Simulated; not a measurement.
# Charge state 0 of F_i (void) in GaN (F-43m)

Aim: the structure, spin and electronic states of F_i (void) in GaN (F-43m) with charge 0. The model is a cell of 54 host atoms with 1 F put in.

Method: plane-wave PAW DFT, r2SCAN; relaxation and single points of a defect supercell.

## 1. Set-up

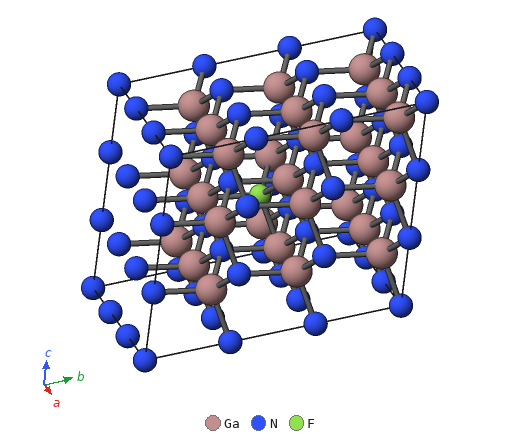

The starting structure, seen slightly off an axis (gallium pink, nitrogen blue, fluorine green). Bonds to atoms that aren't drawn are left out. Some periodic images of atoms are drawn too.

The cell holds 55 atoms: 27 Ga, 27 N and 1 F. Cell: a = 9.542 Å, b = 9.542 Å, c = 9.542 Å, α = 60.0°, β = 60.0°, γ = 60.0°. It derives from GaN (space group F-43m). Nearest the centre at fractional (0.250, 0.250, 0.917): F55 at 0.00 Å, Ga25 at 1.95 Å, Ga7 at 1.95 Å, Ga19 at 1.95 Å, Ga29 at 1.95 Å, N8 at 2.25 Å, N20 at 2.25 Å, N2 at 2.25 Å.

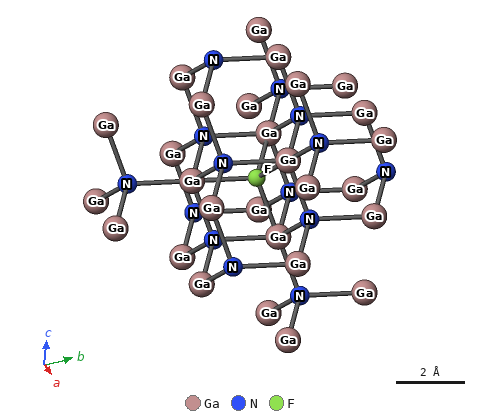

The atoms within 5 Å of the centre.

Coordinates:

```xyz
55
Lattice="0.0000 6.7473 6.7473 6.7473 0.0000 6.7473 6.7473 6.7473 0.0000" Properties=species:S:1:pos:R:3 pbc="T T T"
Ga    0.0000    0.0000    0.0000
N     1.1245    1.1245    1.1245
Ga    2.2491    2.2491    0.0000
N     3.3736    3.3736    1.1245
Ga    4.4982    4.4982    0.0000
N     5.6227    5.6227    1.1245
Ga    2.2491    0.0000    2.2491
N     3.3736    1.1245    3.3736
Ga    4.4982    2.2491    2.2491
N     5.6227    3.3736    3.3736
Ga    6.7473    4.4982    2.2491
N     7.8718    5.6227    3.3736
Ga    4.4982    0.0000    4.4982
N     5.6227    1.1245    5.6227
Ga    6.7473    2.2491    4.4982
N     7.8718    3.3736    5.6227
Ga    8.9964    4.4982    4.4982
N    10.1209    5.6227    5.6227
Ga    0.0000    2.2491    2.2491
N     1.1245    3.3736    3.3736
Ga    2.2491    4.4982    2.2491
N     3.3736    5.6227    3.3736
Ga    4.4982    6.7473    2.2491
N     5.6227    7.8718    3.3736
Ga    2.2491    2.2491    4.4982
N     3.3736    3.3736    5.6227
Ga    4.4982    4.4982    4.4982
N     5.6227    5.6227    5.6227
Ga    6.7473    6.7473    4.4982
N     7.8718    7.8718    5.6227
Ga    4.4982    2.2491    6.7473
N     5.6227    3.3736    7.8718
Ga    6.7473    4.4982    6.7473
N     7.8718    5.6227    7.8718
Ga    8.9964    6.7473    6.7473
N    10.1209    7.8718    7.8718
Ga    0.0000    4.4982    4.4982
N     1.1245    5.6227    5.6227
Ga    2.2491    6.7473    4.4982
N     3.3736    7.8718    5.6227
Ga    4.4982    8.9964    4.4982
N     5.6227   10.1209    5.6227
Ga    2.2491    4.4982    6.7473
N     3.3736    5.6227    7.8718
Ga    4.4982    6.7473    6.7473
N     5.6227    7.8718    7.8718
Ga    6.7473    8.9964    6.7473
N     7.8718   10.1209    7.8718
Ga    4.4982    4.4982    8.9964
N     5.6227    5.6227   10.1209
Ga    6.7473    6.7473    8.9964
N     7.8718    7.8718   10.1209
Ga    8.9964    8.9964    8.9964
N    10.1209   10.1209   10.1209
F     7.8718    7.8718    3.3736
```

Screening for the image-charge correction: ε∞ = 6.00, ε0 = 10.56, computed on the host (DFPT, PBEsol, on the r2SCAN cell), and a cell off the functional's own equilibrium shifts the ionic part.

The cell's shortest repeat is 9.5 Å.

Spin is on, and the cell's moment is fixed at 1 μB.

## 2. Relaxation, r2SCAN

Random displacements of about 0.05 Å break the site symmetry at the start, so that the relaxation can reach a distorted minimum if there is one. Forces are taken on a 2×2×2 shifted mesh. The electron count is odd, so at least one spin is unpaired; this run locks the moment at 1 μB.

The input, q0_M1.relax/input.yaml:

```yaml
crystal:
  lattice:
    - [0.0, 6.74729083, 6.74729083]
    - [6.74729083, 0.0, 6.74729083]
    - [6.74729083, 6.74729083, 0.0]
  atoms:
    - { symbol: Ga, position: [0.0, 0.0, 0.0] }
    - { symbol: "N", position: [0.08333333, 0.08333333, 0.08333333] }
    - { symbol: Ga, position: [0.0, 0.0, 0.33333333] }
    - { symbol: "N", position: [0.08333333, 0.08333333, 0.41666667] }
    - { symbol: Ga, position: [0.0, 0.0, 0.66666667] }
    - { symbol: "N", position: [0.08333333, 0.08333333, 0.75] }
    - { symbol: Ga, position: [0.0, 0.33333333, 0.0] }
    - { symbol: "N", position: [0.08333333, 0.41666667, 0.08333333] }
    - { symbol: Ga, position: [0.0, 0.33333333, 0.33333333] }
    - { symbol: "N", position: [0.08333333, 0.41666667, 0.41666667] }
    - { symbol: Ga, position: [0.0, 0.33333333, 0.66666667] }
    - { symbol: "N", position: [0.08333333, 0.41666667, 0.75] }
    - { symbol: Ga, position: [0.0, 0.66666667, 0.0] }
    - { symbol: "N", position: [0.08333333, 0.75, 0.08333333] }
    - { symbol: Ga, position: [0.0, 0.66666667, 0.33333333] }
    - { symbol: "N", position: [0.08333333, 0.75, 0.41666667] }
    - { symbol: Ga, position: [0.0, 0.66666667, 0.66666667] }
    - { symbol: "N", position: [0.08333333, 0.75, 0.75] }
    - { symbol: Ga, position: [0.33333333, 0.0, 0.0] }
    - { symbol: "N", position: [0.41666667, 0.08333333, 0.08333333] }
    - { symbol: Ga, position: [0.33333333, 0.0, 0.33333333] }
    - { symbol: "N", position: [0.41666667, 0.08333333, 0.41666667] }
    - { symbol: Ga, position: [0.33333333, 0.0, 0.66666667] }
    - { symbol: "N", position: [0.41666667, 0.08333333, 0.75] }
    - { symbol: Ga, position: [0.33333333, 0.33333333, 0.0] }
    - { symbol: "N", position: [0.41666667, 0.41666667, 0.08333333] }
    - { symbol: Ga, position: [0.33333333, 0.33333333, 0.33333333] }
    - { symbol: "N", position: [0.41666667, 0.41666667, 0.41666667] }
    - { symbol: Ga, position: [0.33333333, 0.33333333, 0.66666667] }
    - { symbol: "N", position: [0.41666667, 0.41666667, 0.75] }
    - { symbol: Ga, position: [0.33333333, 0.66666667, 0.0] }
    - { symbol: "N", position: [0.41666667, 0.75, 0.08333333] }
    - { symbol: Ga, position: [0.33333333, 0.66666667, 0.33333333] }
    - { symbol: "N", position: [0.41666667, 0.75, 0.41666667] }
    - { symbol: Ga, position: [0.33333333, 0.66666667, 0.66666667] }
    - { symbol: "N", position: [0.41666667, 0.75, 0.75] }
    - { symbol: Ga, position: [0.66666667, 0.0, 0.0] }
    - { symbol: "N", position: [0.75, 0.08333333, 0.08333333] }
    - { symbol: Ga, position: [0.66666667, 0.0, 0.33333333] }
    - { symbol: "N", position: [0.75, 0.08333333, 0.41666667] }
    - { symbol: Ga, position: [0.66666667, 0.0, 0.66666667] }
    - { symbol: "N", position: [0.75, 0.08333333, 0.75] }
    - { symbol: Ga, position: [0.66666667, 0.33333333, 0.0] }
    - { symbol: "N", position: [0.75, 0.41666667, 0.08333333] }
    - { symbol: Ga, position: [0.66666667, 0.33333333, 0.33333333] }
    - { symbol: "N", position: [0.75, 0.41666667, 0.41666667] }
    - { symbol: Ga, position: [0.66666667, 0.33333333, 0.66666667] }
    - { symbol: "N", position: [0.75, 0.41666667, 0.75] }
    - { symbol: Ga, position: [0.66666667, 0.66666667, 0.0] }
    - { symbol: "N", position: [0.75, 0.75, 0.08333333] }
    - { symbol: Ga, position: [0.66666667, 0.66666667, 0.33333333] }
    - { symbol: "N", position: [0.75, 0.75, 0.41666667] }
    - { symbol: Ga, position: [0.66666667, 0.66666667, 0.66666667] }
    - { symbol: "N", position: [0.75, 0.75, 0.75] }
    - { symbol: F, position: [0.25, 0.25, 0.916667] }
  host:
    repeats: [3, 3, 3]
    atoms:
      - { symbol: Ga, position: [0.0, 0.0, 0.0] }
      - { symbol: "N", position: [0.25, 0.25, 0.25] }
basis:
  ecutwfc: 500
  xc_grid: 2
hamiltonian:
  xc: r2scan
  pseudopotentials: { kind: paw, paw: { folder: soft_1 } }
kpoints:
  mp_grid: { grid: [2, 2, 2], shift: [0.5, 0.5, 0.5] }
magnetization:
  spin_polarized: true
  initial_magnetization: 1
  spin_locking: { lock_magnetization: hard }
scf:
  occupations: { method: fixed }
  max_iter: 80
output:
  forces: true
  charged_corrections:
    epsilon: 6.0
    static_epsilon: 10.56
    defect_position: [0.25, 0.25, 0.916667]
relax:
  f_tol: 0.02
  max_steps: 80
  random_displacement: { amplitude: 0.05, seed: 8334 }
checkpoint:
  write: "../q0_M1.relax.run"
  compress: false
  write_wavefunctions: true
  write_every: 100000
```

The run is started by

```bash
> dft run input.yaml --threads 4 --pin off --max-ram 7536MiB --backend cpu --events-out ev --progress --plain --runs-dir out
```

Numbers of over 12 decimals in the logs are rounded to 6 here.

The program printed:

```text
[... repeated set-up lines and file paths are left out, and long positions are rounded to six places ...]
Warning: This run holds its total moment fixed (magnetization.spin_locking.lock_magnetization: hard) and mixes its density by anderson or broyden (scf.mixing.algorithm, typed or taken by auto). [...]
Engine: dft, aarch64-unknown-linux-gnu
Pseudopotentials: kind: paw
Pseudopotential: Ga, paw, valence charge 13, recommended cutoff 500 eV (meta_gga), soft_1/Ga.paw
Pseudopotential: N, paw, valence charge 5, recommended cutoff 500 eV (meta_gga), soft_1/N.paw
Pseudopotential: F, paw, valence charge 7, recommended cutoff 500 eV (meta_gga), soft_1/F.paw
Functional definition: r2SCAN
  parameter k0 = 0.174
  parameter k1 = 0.065
  parameter a1 = 4.9479
  exchange = r2scan_x(k0 = k0, k1 = k1, a1 = a1)
  correlation = r2scan_c
Crystal: 55 atoms, lattice volume = 614.353 Å³
Basis set: ecut = 500 eV, 15593 PW (Γ), exchange–correlation on 144×144×144 points (8 copies of the dense FFT grid, shifted against one another)
Bands: 302, of which v1, the nominal top of the filled ones, is band 247 counted from 1 (246 counted from 0)
Symmetry: 1 space group operations
k-points: 4 of 8 (time reversal used)
Non-local potential: Ga, projectors of the file, l = 0: 2, l = 1: 2, l = 2: 3, l = 3: 1
Non-local potential: N, projectors of the file, l = 0: 2, l = 1: 2, l = 2: 1
Non-local potential: F, projectors of the file, l = 0: 2, l = 1: 2, l = 2: 1
PAW form: soft (Blöchl's): semilocal exchange-correlation on the pseudo side does not see the compensation charge
PAW frozen core: Ga, regenerated for the run's functional (the file was generated under x = pbe(κ = 0.804, μ = 0.219515), c = pbe(β = 0.066725))
PAW frozen core: N, regenerated for the run's functional (the file was generated under x = pbe(κ = 0.804, μ = 0.219515), c = pbe(β = 0.066725))
PAW frozen core: F, regenerated for the run's functional (the file was generated under x = pbe(κ = 0.804, μ = 0.219515), c = pbe(β = 0.066725))
PAW one-centre angular grid: Ga, 590 points (default); XC on 160 Gauss nodes
PAW one-centre angular grid: N, 302 points (default); XC on 160 Gauss nodes
PAW one-centre angular grid: F, 302 points (default); XC on 160 Gauss nodes
Initial density: superposition of atomic densities (chi_scale 0.1, normalization cell, long waves kept (reshape's long-wave potential 0.70 eV rms))
Starting moments: Σ|m| = 1 μB on 55 of 55 sites
Initial wavefunctions: pseudopotential atomic-orbital guess
Functional: x = r2scan, c = r2scan; τ floored in thin density (d = 2e-4 eV/Å³)
SCF iter   1: F=—  HF=-113598.645726 eV  |F-HF|=—  |Δ(HF+E_count)|=         —  Δρ=1.03e-1 (↑9.65e-2 ↓1.03e-1)  dr2=3.57e2  dr2_τ=3.44e0  dr2_m=9.22e-2  M=1.000 μB ∫|m|=1.001 μB  β_m=1.20  ethr=3.10e-3  ⟨swp⟩=4.5  Hψ=6500  notcnv=0  defer=416
preconditioner: auto → Resta (q_TF=auto, 2.630 Å⁻¹)  ε∞=4.5  [insulator: Δε(μ)=0.070 eV  Ē_g=17.886 eV  n_scr=168 (ndim 8)  ℏωp=33.3 eV  f_vac=0.000  ε∞_Penn≈4.5]
spin=Collinear: Resta preconditioning applied to the charge; magnetization (m = ρ↑ − ρ↓) channel mixes plain (no charge-response kernel on spin).
SCF iter   2: F=—  HF=-113569.723798 eV  |F-HF|=—  |Δ(HF+E_count)|=    2.89e1  Δρ=4.76e-2 (↑4.56e-2 ↓4.76e-2)  dr2=3.20e1  dr2_τ=1.14e0  dr2_m=1.28e-1  M=1.000 μB ∫|m|=1.026 μB  β_m=1.20  ethr=3.10e-3  ⟨swp⟩=4.0  Hψ=7330  notcnv=0  defer=422  κ⁻¹=1.0e0(r=1)
SCF iter   3: F=—  HF=-113566.531591 eV  |F-HF|=—  |Δ(HF+E_count)|=    3.19e0  Δρ=3.09e-2 (↑3.09e-2 ↓3.03e-2)  dr2=1.39e1  dr2_τ=8.30e-2  dr2_m=4.49e-3  M=1.000 μB ∫|m|=1.166 μB  β_m=1.20  ethr=3.10e-3  ⟨swp⟩=2.0  Hψ=4633  notcnv=0  defer=423  κ⁻¹=1.3e-2(r=2)
SCF iter   4: F=—  HF=-113565.616598 eV  |F-HF|=—  |Δ(HF+E_count)|=   9.15e-1  Δρ=1.33e-2 (↑1.25e-2 ↓1.33e-2)  dr2=2.70e0  dr2_τ=2.41e-2  dr2_m=2.09e-2  M=1.000 μB ∫|m|=1.287 μB  β_m=1.20  ethr=2.82e-3  ⟨swp⟩=2.5  Hψ=4649  notcnv=0  defer=415  κ⁻¹=2.0e-3(r=3)
SCF iter   5: F=—  HF=-113565.449920 eV  |F-HF|=—  |Δ(HF+E_count)|=   1.67e-1  Δρ=7.70e-3 (↑7.70e-3 ↓6.93e-3)  dr2=8.23e-1  dr2_τ=1.23e-2  dr2_m=1.15e-2  M=1.000 μB ∫|m|=1.216 μB  β_m=1.20  ethr=5.47e-4  ⟨swp⟩=2.0  Hψ=3645  notcnv=0  defer=427  κ⁻¹=7.9e-4(r=4)
SCF iter   6: F=—  HF=-113565.455205 eV  |F-HF|=—  |Δ(HF+E_count)|=   5.29e-3  Δρ=3.94e-3 (↑2.72e-3 ↓3.94e-3)  dr2=2.33e-1  dr2_τ=2.47e-3  dr2_m=7.28e-3  M=1.000 μB ∫|m|=1.204 μB  β_m=1.20  ethr=1.67e-4  ⟨swp⟩=2.0  Hψ=3996  notcnv=0  defer=428  κ⁻¹=1.8e-4(r=5)
SCF iter   7: F=—  HF=-113565.459770 eV  |F-HF|=—  |Δ(HF+E_count)|=   4.56e-3  Δρ=1.82e-3 (↑1.82e-3 ↓1.73e-3)  dr2=5.87e-2  dr2_τ=7.36e-4  dr2_m=4.32e-4  M=1.000 μB ∫|m|=1.215 μB  β_m=1.20  ethr=4.73e-5  ⟨swp⟩=2.0  Hψ=3690  notcnv=0  defer=428  κ⁻¹=1.1e-4(r=6)
SCF iter   8: F=—  HF=-113565.477383 eV  |F-HF|=—  |Δ(HF+E_count)|=   1.76e-2  Δρ=1.22e-3 (↑1.22e-3 ↓1.20e-3)  dr2=1.73e-2  dr2_τ=1.46e-4  dr2_m=5.32e-4  M=1.000 μB ∫|m|=1.220 μB  β_m=1.20  ethr=1.19e-5  ⟨swp⟩=3.0  Hψ=3999  notcnv=0  defer=428  κ⁻¹=1.2e-5(r=7)
SCF iter   9: F=—  HF=-113565.485045 eV  |F-HF|=—  |Δ(HF+E_count)|=   7.66e-3  Δρ=8.24e-4 (↑7.54e-4 ↓8.24e-4)  dr2=7.48e-3  dr2_τ=5.97e-5  dr2_m=1.45e-4  M=1.000 μB ∫|m|=1.215 μB  β_m=1.20  ethr=3.51e-6  ⟨swp⟩=2.0  Hψ=3999  notcnv=0  defer=428  κ⁻¹=5.1e-6(r=8)
[...]
relax step   2: F+E_penalty+E_count = -113567.05839197 eV  Δ(F+E_penalty+E_count) = -1.571e0 eV  max|allowed force component| = 1.128e0 eV/Å  Δτ_max = 0.1035 Å  (9 SCF iters, dr2 threshold 1.00e-4 eV, accepted)
relax step   3: F+E_penalty+E_count = -113567.45956822 eV  Δ(F+E_penalty+E_count) = -4.012e-1 eV  max|allowed force component| = 9.830e-2 eV/Å  Δτ_max = 0.0507 Å  (8 SCF iters, dr2 threshold 7.95e-5 eV, accepted)
relax step   4: F+E_penalty+E_count = -113567.46116666 eV  Δ(F+E_penalty+E_count) = -1.598e-3 eV  max|allowed force component| = 8.955e-2 eV/Å  Δτ_max = 0.0162 Å  (10 SCF iters, dr2 threshold 6.04e-7 eV, accepted)
relax step   5: F+E_penalty+E_count = -113567.46318155 eV  Δ(F+E_penalty+E_count) = -2.015e-3 eV  max|allowed force component| = 2.819e-2 eV/Å  Δτ_max = 0.0092 Å  (9 SCF iters, dr2 threshold 5.01e-7 eV, accepted)
relax step   6: F+E_penalty+E_count = -113567.46330073 eV  Δ(F+E_penalty+E_count) = -1.192e-4 eV  max|allowed force component| = 5.613e-3 eV/Å  Δτ_max = 0.0033 Å  (8 SCF iters, accepted)
[...]
relax step   7: F+E_penalty+E_count = -113567.46332269 eV  Δ(F+E_penalty+E_count) = -2.195e-5 eV  max|allowed force component| = 1.946e-3 eV/Å  Δτ_max = 0.0005 Å  (6 SCF iters, accepted)
NSCF: frozen V_eff on 4 k-points
the band table was solved once a step of the walk had ended and its energy, with any forces and stress, was formed, with the checks that follow a solve (9397 applications of the Hamiltonian). They found nothing against the state; [...]
iter 1 solved again at ethr=9.91e-12 eV; its pass at ethr=3.10e-3 eV (dr2=4.89e-8 eV) is discarded
SCF iter   1: F=—  HF=-113567.463323 eV  |F-HF|=—  |Δ(HF+E_count)|=         —  Δρ=1.42e-6 (↑1.39e-6 ↓1.42e-6)  dr2=4.88e-8  dr2_τ=2.23e-10  dr2_m=1.93e-10  M=1.000 μB ∫|m|=1.232 μB  β_m=1.20  ethr=9.91e-12  ⟨swp⟩=1.0  Hψ=6728  notcnv=0
SCF iter   2: F=-113567.463323 eV  HF=-113567.463323 eV  |F-HF|=2.68e-9  |Δ(HF+E_count)|=   2.97e-9  Δρ=1.09e-6 (↑1.09e-6 ↓1.08e-6)  dr2=3.02e-8  dr2_τ=1.11e-10  dr2_m=2.05e-11  M=1.000 μB ∫|m|=1.232 μB  ethr=9.91e-12  ⟨swp⟩=2.0  Hψ=4420  notcnv=0
SCF 8 converged in 2 iterations: F = -113567.463323 eV  dr2 = 3.02e-8
NSCF: frozen V_eff on 4 k-points
the band table was solved once a step of the walk had ended and its energy, with any forces and stress, was formed, with the checks that follow a solve (7174 applications of the Hamiltonian). They found nothing against the state; [...]
SCF converged after 2 iterations
Stability not checked: this state was not tested for a lower state beside it, because the mixer in use, unlike msr1, does not test its closes by its own steps (another_mixer; see scf.mixing.algorithm and scf.lower_state_search)
Magnetization: 1.0000 μB (247.0000 up, 246.0000 down)
Absolute magnetization: 1.2323 μB (∫|ρ↑−ρ↓|, with the PAW one-centre terms)
Spin contamination: 0.0013 ħ² per cell (⟨S²⟩ above its minimum at these occupations)
Per-site moments (μB) at R_I (Å): [(0.00150002, 0.782034), (0.052118, 0.782034), (0.00209547, 0.784174), [... 52 left out ...]
Free energy (F): -113567.463323 eV
Harris-Foulkes:  -113567.463323 eV  (|F-HF|=2.68e-9)
Internal energy: -113567.463323 eV  (E = F + TS)
E sigma→0 (E₀):  -113567.463323 eV
Fermi energy:    9.571330 (↑ 9.485269, ↓ 9.571330) eV
--- Per-component energies (eV) ---
  E_band       = -367.478680
  E_kinetic    = 6705.235012
  E_local      = -38622.939615  (includes V_loc(G=0)·N_el)
  E_nonlocal   = -1339.149825
  E_hartree    = 24431.695358
  E_xc         = -3206.895628
  E_vxc        = -3895.530607  (∫ρ·V_xc dr)
  E_paw        = -58031.358738  (= ΣΔE_a)
  E_vpaw       = -12292.349435  (= ΣTr[D̂ρ^β])
  E_aug_tail   = 0.000761  (compensation charges beyond the density's cutoff)
  E_vtau       = 213.864270  (kinetic-family band-sum trace: ∫τ·v_τ [+ j·A + Jᵃ·Aᵃ] dr)
  E_ewald      = -43485.588242
  E_core_change = -18.462405  (= ΣΔE_core)
  E_smearing   = -0.000000  (= −TS)
  E_closure    = -0.000000  (closes the sum)
  Σ components = -113567.463323   (vs F -113567.463323, Δ=0.00e0)
--- Forces (eV/Å), atoms counted from 1 ---
  atom   1  Ga     0.00104825     0.00023094     0.00054253
  atom   2  N     -0.00014311    -0.00023946    -0.00149577
  [... 4 atoms left out ...]
  atom   7  Ga     0.00136650    -0.00007054    -0.00015959
  atom   8  N      0.00145110    -0.00058708    -0.00084590
  [... 3 atoms left out ...]
  atom  12  N      0.00001999    -0.00106670    -0.00029972
  [... 6 atoms left out ...]
  atom  19  Ga     0.00046247     0.00030196     0.00027581
  atom  20  N     -0.00068441     0.00077193    -0.00052073
  [... 4 atoms left out ...]
  atom  25  Ga     0.00142893     0.00132432     0.00190196
  [... 3 atoms left out ...]
  atom  29  Ga     0.00031245     0.00016642     0.00088239
  atom  30  N     -0.00018107    -0.00080300     0.00103985
  [... 24 atoms left out ...]
  atom  55  F      0.00017102     0.00064130     0.00002768
  max |Σ_I F_I| component: 6.18e-3 eV/Å
--- Band table (eV; the first three rows and the last of 8) ---
  k-point 0 ↑: bands = ["-16.4487", "-7.1665", "-6.7121", "-6.5328", [... 294 left out ...] "19.2420", "20.1365", "20.2911", "20.2979"]
  k-point 1 ↑: bands = ["-16.4487", "-7.0005", "-6.8344", "-6.6970", [... 294 left out ...] "19.2234", "19.4002", "19.8155", "19.8221"]
  [... further k-points left out ...]
--- Relaxed structure (7 steps of the walk, 7 accepted, 0 SCFs on fresh bases) ---
  F+E_penalty+E_count = -113567.46332269 eV   max|allowed force component| = 1.946e-3 eV/Å
  atoms:
    - { symbol: Ga, position: [-0.000217, -0.002158, 0.000533] }
    - { symbol: N, position: [0.076387, 0.074160, 0.090750] }
    [... 4 atoms left out ...]
    - { symbol: Ga, position: [-0.000382, 0.333034, 0.000105] }
    - { symbol: N, position: [0.076108, 0.423359, 0.090415] }
    [... 3 atoms left out ...]
    - { symbol: N, position: [0.076283, 0.423522, 0.741653] }
    [... 6 atoms left out ...]
    - { symbol: Ga, position: [0.334994, -0.002467, 5.223921675234777e-5] }
    - { symbol: N, position: [0.425339, 0.074001, 0.090401] }
    [... 4 atoms left out ...]
    - { symbol: Ga, position: [0.334589, 0.332847, -0.000752] }
    [... 3 atoms left out ...]
    - { symbol: Ga, position: [0.335156, 0.333141, 0.664726] }
    - { symbol: N, position: [0.425416, 0.423414, 0.741270] }
    [... 24 atoms left out ...]
    - { symbol: F, position: [0.250811, 0.248771, 0.915814] }
```

Wall time 15 min (4 threads of Arm Neoverse V2, shared host); peak memory 6.2 GiB.

(Continued in part 2 of 2.)

[Logs are printed without paths, hosts, clocks, repeated set-up lines and the standing remarks that a program may print on its own settings, such as how far it seeks lower states.]

[Hosts, paths, dates, database ids (printed as entryN), source tags and the programs' standing remarks are cut or masked in the printed files.]

[A defect's name tells the site on which it was built; relaxed atoms can leave that site.]

[For some hosts the program warned that the k-mesh of the response run may be too coarse for force constants and the static dielectric constant; such warnings are not shown here.]
